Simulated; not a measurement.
**Run report: C$_{3}$H$_{10}$, geometry relaxation**

The run: geometry relaxation of C$_{3}$H$_{10}$, SMILES [H][H].CCC. Method and program: RKS PBE-D4/def2-SVP.

Figures and captions count atoms from 1; the log counts them from 0 in places.

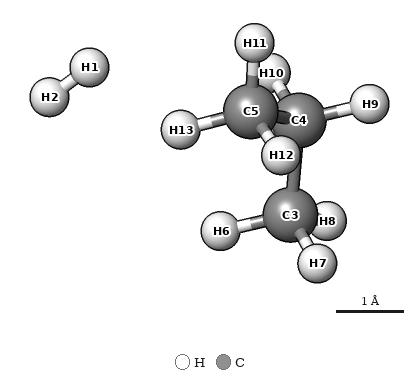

Fig. 1: The starting structure (ball-and-stick view, seen at a tilt; atoms are numbered from 1 in the order of the input).

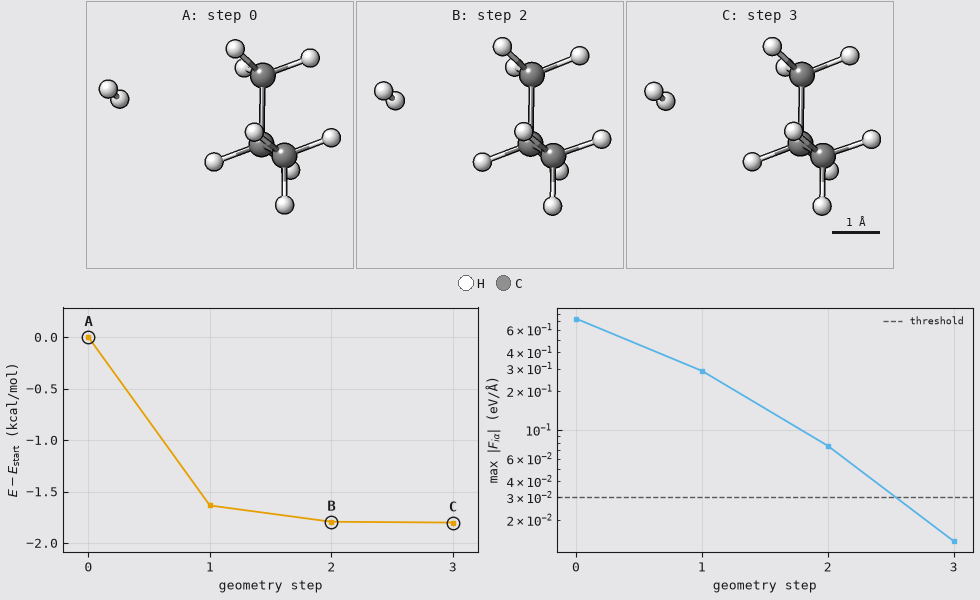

Fig. 2: Frames of the relaxation (ball-and-stick view, seen at a tilt) above the curves, on which the letters mark them (the first geometry is step 0 here and step 1 in the log).

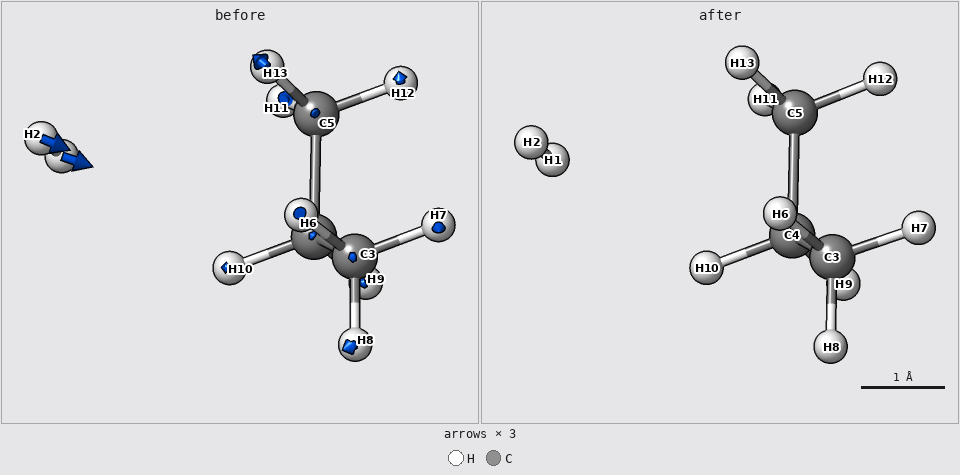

Fig. 3: Before (left) and after (right) the relaxation, at one scale (ball-and-stick view, seen at a tilt). The blue arrows give the displacements, magnified 3 times. H1 moves most after the best rigid fit: 0.14 Å. By element the largest moves are H 0.14 Å, C 0.03 Å. Among the contacts that change: C3–H6 1.088 → 1.111 Å, H1–H2 0.780 → 0.768 Å, C3–C4 1.524 → 1.531 Å. Among the angles that change: H9–C4–H10 107.5° → 105.4°. The energy falls by 1.80 kcal/mol in 3 geometry steps. Largest force component: 0.73 eV/Å at the start, 0.014 eV/Å at the end. (Atoms are counted from 1 in the order of the input.)

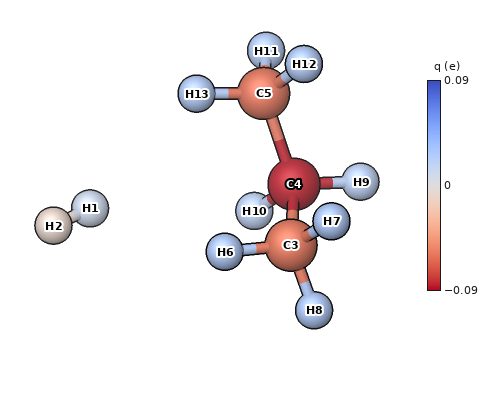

Fig. 4: Mulliken charges, as the colour of each atom (ball-and-stick view, seen at a tilt; atoms are numbered from 1 in the order of the input; Mulliken charges depend strongly on the basis). By element: H −0.01 to +0.03 and C −0.09 to −0.06 e.

These pictures come from the run below.

## Input
```yaml
crystal:
  periodic: [false, false, false]
  atoms:
    - {symbol: H, position_ang: [0.107100, -0.360500, -2.790500]}
    - {symbol: H, position_ang: [-0.426600, -0.054300, -3.269600]}
    - {symbol: C, position_ang: [-1.216900, -0.206600, 0.722400]}
    - {symbol: C, position_ang: [0.265000, -0.537800, 0.597700]}
    - {symbol: C, position_ang: [1.099000, 0.712100, 0.344600]}
    - {symbol: H, position_ang: [-1.586700, 0.229700, -0.203400]}
    - {symbol: H, position_ang: [-1.380100, 0.507600, 1.526900]}
    - {symbol: H, position_ang: [-1.795900, -1.102600, 0.935200]}
    - {symbol: H, position_ang: [0.608200, -1.023000, 1.514200]}
    - {symbol: H, position_ang: [0.408700, -1.244700, -0.222800]}
    - {symbol: H, position_ang: [2.147200, 0.456200, 0.208200]}
    - {symbol: H, position_ang: [1.020100, 1.397600, 1.185600]}
    - {symbol: H, position_ang: [0.750900, 1.226400, -0.548600]}
basis:
  gaussian: {orbitals: def2-SVP}
hamiltonian: {xc: pbe, dispersion: d4}
relax: {f_tol: 0.03, max_steps: 250}
```

Launched with:
```bash
dft run in.yaml --threads 4 --pin off --events-out ev --progress --plain --max-ram 9574MiB
```

## What the program printed
```
Functional definition: PBE
  name "PBE"
  cite "Perdew, Burke & Ernzerhof, Phys. Rev. Lett. 77, 3865 (1996) doi:10.1103/PhysRevLett.77.3865"
  parent pbe
  parameter kappa = 0.804
  parameter beta = 0.06672455060314922
  exchange = pbe_x(kappa = kappa, mu = beta*pi^2/3)
  correlation = pbe_c(beta = beta)
1054 factors; their error is unknown
mean field evaluation 1: about -3254.8716 eV, gradient 6.5e1 eV
mean field evaluation 2: about -3240.0311 eV, gradient 9.7e1 eV
mean field evaluation 4: about -3266.1538 eV, gradient 3.9e0 eV
mean field evaluation 8: about -3266.1873 eV, gradient 2.7e-2 eV
mean field evaluation 16: about -3266.1439 eV, gradient 2.7e-5 eV
mean field -3266.14392514 eV, -120.0285753769 hartree, gradient 2.7e-5 eV, S^2 0.000000; 0 other end points of the search recorded, 0 dependent functions left out
the calculation of the forces begins
reference -3266.14395806 eV, -120.0285765870 hartree; 14, 14 occupied and 78, 78 virtual orbitals, 1054 factors
relax step   1: F+E_penalty+E_count = -3266.30594642 eV  Δ(F+E_penalty+E_count) = +0.000e0 eV  max|allowed force component| = 7.327e-1 eV/Å  Δτ_max = 0.0000 Å  (26 SCF iters, accepted)
these checks for a lower state are left out or cut short: starts, cluster_reference, orbital_swaps, neighbouring_geometries, increment
1054 factors; their error is unknown
mean field -3266.21453825 eV, -120.0311703609 hartree, gradient 1.3e-5 eV, S^2 0.000000; 0 other end points of the search recorded, 0 dependent functions left out
the calculation of the forces begins
reference -3266.21457117 eV, -120.0311715707 hartree; 14, 14 occupied and 78, 78 virtual orbitals, 1054 factors
relax step   2: F+E_penalty+E_count = -3266.37686413 eV  Δ(F+E_penalty+E_count) = -7.092e-2 eV  max|allowed force component| = 2.882e-1 eV/Å  Δτ_max = 0.0752 Å  (28 SCF iters, accepted)
these checks for a lower state are left out or cut short: starts, cluster_reference, orbital_swaps, neighbouring_geometries, increment
1054 factors; their error is unknown
mean field -3266.22052781 eV, -120.0313904733 hartree, gradient 1.3e-5 eV, S^2 0.000000; 0 other end points of the search recorded, 0 dependent functions left out
the calculation of the forces begins
reference -3266.22056062 eV, -120.0313916790 hartree; 14, 14 occupied and 78, 78 virtual orbitals, 1054 factors
relax step   3: F+E_penalty+E_count = -3266.38372498 eV  Δ(F+E_penalty+E_count) = -6.861e-3 eV  max|allowed force component| = 7.550e-2 eV/Å  Δτ_max = 0.0559 Å  (28 SCF iters, accepted)
these checks for a lower state are left out or cut short: starts, cluster_reference, orbital_swaps, neighbouring_geometries, increment
1054 factors; their error is unknown
mean field evaluation 32: about -3266.2650 eV, gradient 4.5e-1 eV
mean field -3266.22078304 eV, -120.0313998528 hartree, gradient 1.3e-5 eV, S^2 0.000000; 0 other end points of the search recorded, 0 dependent functions left out
the calculation of the forces begins
reference -3266.22081584 eV, -120.0314010583 hartree; 14, 14 occupied and 78, 78 virtual orbitals, 1054 factors
relax step   4: F+E_penalty+E_count = -3266.38406107 eV  Δ(F+E_penalty+E_count) = -3.361e-4 eV  max|allowed force component| = 1.373e-2 eV/Å  Δτ_max = 0.0169 Å  (28 SCF iters, accepted)
1054 factors; their error is unknown
mean field -3266.22078304 eV, -120.0313998528 hartree, gradient 1.9e-5 eV, S^2 0.000000; 1 other end points of the search recorded, 0 dependent functions left out
the calculation of the forces begins
reference -3266.22081584 eV, -120.0314010583 hartree; 14, 14 occupied and 78, 78 virtual orbitals, 1054 factors
Total energy: -3266.38409387 eV, -120.0374014152 hartree
Atom 0 at     0.067601    -0.358113    -2.657796 Å, force    -0.003936     0.001785     0.002733 eV/Å
Atom 1 at    -0.452605    -0.063915    -3.140803 Å, force     0.000607    -0.002510    -0.001997 eV/Å
Atom 2 at    -1.227447    -0.217984     0.693669 Å, force     0.013729     0.004548    -0.001604 eV/Å
Atom 3 at     0.266464    -0.527873     0.571156 Å, force    -0.001510     0.004491     0.000514 eV/Å
Atom 4 at     1.125422     0.715777     0.328156 Å, force    -0.011298    -0.006737     0.001677 eV/Å
Atom 5 at    -1.617700     0.252648    -0.233623 Å, force     0.002225    -0.002450     0.006898 eV/Å
Atom 6 at    -1.425295     0.487354     1.528759 Å, force     0.000496    -0.005896    -0.006222 eV/Å
Atom 7 at    -1.825795    -1.133193     0.881071 Å, force     0.008427     0.007901    -0.004040 eV/Å
Atom 8 at     0.615437    -1.044858     1.492406 Å, force    -0.001051     0.002133    -0.006409 eV/Å
Atom 9 at     0.425787    -1.256541    -0.254990 Å, force    -0.000540     0.003265     0.004630 eV/Å
Atom 10 at     2.202110     0.464023     0.237086 Å, force    -0.011897     0.000569     0.003567 eV/Å
Atom 11 at     1.022066     1.445019     1.159625 Å, force     0.000498    -0.003839    -0.006728 eV/Å
Atom 12 at     0.823955     1.237756    -0.604815 Å, force     0.004250    -0.003259     0.006982 eV/Å
Dipole moment:     0.004358    -0.011486    -0.001218 e Å
```

## Trajectory as extended XYZ (Å, eV, eV/Å), 4 frames, from step=1 to step=4
```
13
Properties=species:S:1:pos:R:3:forces:R:3 step=1 energy=-3266.30595
H     0.1071   -0.3605   -2.7905   -0.2530   0.1466  -0.2156
H    -0.4266   -0.0543   -3.2696    0.2518  -0.1459   0.2302
C    -1.2169   -0.2066    0.7224    0.6230  -0.3312  -0.0255
C     0.2650   -0.5378    0.5977   -0.2933   0.7106  -0.0575
C     1.0990    0.7121    0.3446   -0.2208  -0.6713   0.1049
H    -1.5867    0.2297   -0.2034   -0.3266   0.3129  -0.5794
H    -1.3801    0.5076    1.5269   -0.2023   0.4848   0.5265
H    -1.7959   -1.1026    0.9352   -0.4891  -0.5250   0.1391
H     0.6082   -1.0230    1.5142    0.2330  -0.3837   0.4689
H     0.4087   -1.2447   -0.2228    0.1284  -0.4930  -0.4108
H     2.1472    0.4562    0.2082    0.7327  -0.0507  -0.1006
H     1.0201    1.3976    1.1856   -0.0140   0.5343   0.5236
H     0.7509    1.2264   -0.5486   -0.1699   0.4116  -0.6039
13
Properties=species:S:1:pos:R:3:forces:R:3 step=2 energy=-3266.37686
H     0.0991   -0.3540   -2.7199    0.0082  -0.0045   0.0166
H    -0.4253   -0.0547   -3.1944   -0.0110   0.0043  -0.0094
C    -1.2322   -0.2182    0.7126    0.2882  -0.0357  -0.0307
C     0.2613   -0.5287    0.5823   -0.0813   0.1992  -0.0080
C     1.1190    0.7143    0.3295   -0.1832  -0.2210   0.0442
H    -1.6204    0.2333   -0.2167   -0.1114   0.0960  -0.1597
H    -1.4147    0.4972    1.5332   -0.0745   0.1371   0.1508
H    -1.8227   -1.1265    0.9193   -0.1113  -0.1518   0.0320
H     0.6120   -1.0333    1.5019    0.0767  -0.1264   0.1363
H     0.4125   -1.2521   -0.2409    0.0396  -0.1594  -0.1232
H     2.1852    0.4589    0.2087    0.1873  -0.0333  -0.0168
H     1.0354    1.4257    1.1692    0.0021   0.1687   0.1382
H     0.7907    1.2382   -0.5850   -0.0295   0.1268  -0.1702
13
Properties=species:S:1:pos:R:3:forces:R:3 step=3 energy=-3266.38373
H     0.0815   -0.3546   -2.6668    0.0012  -0.0012   0.0078
H    -0.4407   -0.0581   -3.1459   -0.0048   0.0003  -0.0067
C    -1.2285   -0.2169    0.6987    0.0262  -0.0319   0.0041
C     0.2652   -0.5310    0.5728   -0.0303   0.0755  -0.0020
C     1.1208    0.7151    0.3253    0.0076  -0.0394  -0.0014
H    -1.6222    0.2494   -0.2294    0.0099  -0.0057   0.0110
H    -1.4233    0.4920    1.5318    0.0072  -0.0115  -0.0117
H    -1.8249   -1.1318    0.8926   -0.0108   0.0093  -0.0035
H     0.6166   -1.0461    1.4943   -0.0027   0.0070  -0.0097
H     0.4220   -1.2608   -0.2529   -0.0033   0.0077   0.0046
H     2.1963    0.4613    0.2266   -0.0032   0.0162   0.0021
H     1.0239    1.4436    1.1585   -0.0026  -0.0134  -0.0130
H     0.8133    1.2379   -0.6057    0.0056  -0.0130   0.0184
13
Properties=species:S:1:pos:R:3:forces:R:3 step=4 energy=-3266.38406
H     0.0676   -0.3581   -2.6578   -0.0039   0.0018   0.0027
H    -0.4526   -0.0639   -3.1408    0.0006  -0.0025  -0.0020
C    -1.2274   -0.2180    0.6937    0.0137   0.0045  -0.0016
C     0.2665   -0.5279    0.5712   -0.0015   0.0045   0.0005
C     1.1254    0.7158    0.3282   -0.0113  -0.0067   0.0017
H    -1.6177    0.2526   -0.2336    0.0022  -0.0024   0.0069
H    -1.4253    0.4874    1.5288    0.0005  -0.0059  -0.0062
H    -1.8258   -1.1332    0.8811    0.0084   0.0079  -0.0040
H     0.6154   -1.0449    1.4924   -0.0011   0.0021  -0.0064
H     0.4258   -1.2565   -0.2550   -0.0005   0.0033   0.0046
H     2.2021    0.4640    0.2371   -0.0119   0.0006   0.0036
H     1.0221    1.4450    1.1596    0.0005  -0.0038  -0.0067
H     0.8240    1.2378   -0.6048    0.0043  -0.0033   0.0070
```

## Results in brief

- outcome: converged
- total energy: −3266.3841 eV
- mean-field energy: −3266.2208 eV
- dispersion energy: −0.1633 eV
- SCF solution under orbital rotations: stable
- largest force (length of the vector) at the end: 0.015 eV/Å
- dipole moment: 0.06 D
- hardware: 4 threads of Intel Xeon, 15 GiB of memory available, shared host
- wall time: 2.5 s (CPU time 8.5 s)
- peak memory: 0.14 GiB
